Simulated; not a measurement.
# Counting the atoms in a cell of PbTe

PbTe, cubic, space group Fm3̄m (No. 225), with a = 6.380 Å. Cell and atoms were relaxed with LDA.

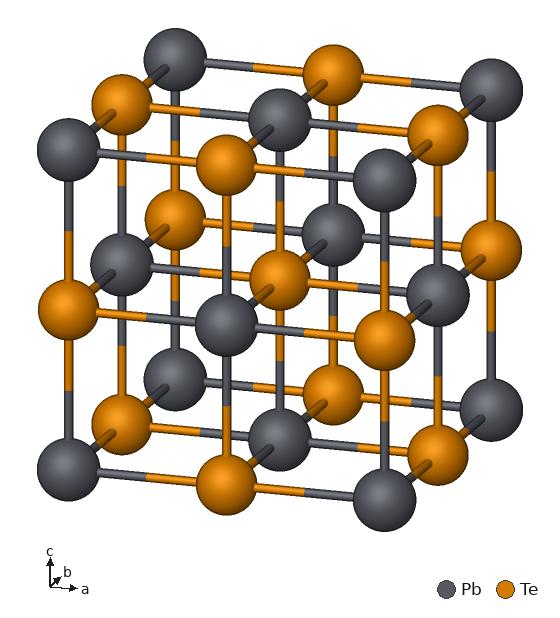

An atom on a face belongs half to this cell, one on an edge a quarter and one at a corner an eighth, since the neighbouring cells share it. That gives:

```
element        place  drawn  share of each  atoms
     Pb  at a corner      8            1/8      1
     Pb    on a face      6            1/2      3
     Te   on an edge     12            1/4      3
     Te       inside      1              1      1
```

So the cell holds 4 Pb and 4 Te, which is four formula units of PbTe.

Its volume is 259.68 Å³ and the atoms in it weigh 1339.20 u, so the density is 1339.20 × 1.6605 / 259.68 = 8.56 g/cm³.

Run time: 2.5 s on 4 threads of Intel Xeon Platinum 8488C (Sapphire Rapids), shared host (cell relaxation, LDA, TePb, 2 atoms, k-mesh 10×10×10, cutoff 420 eV).
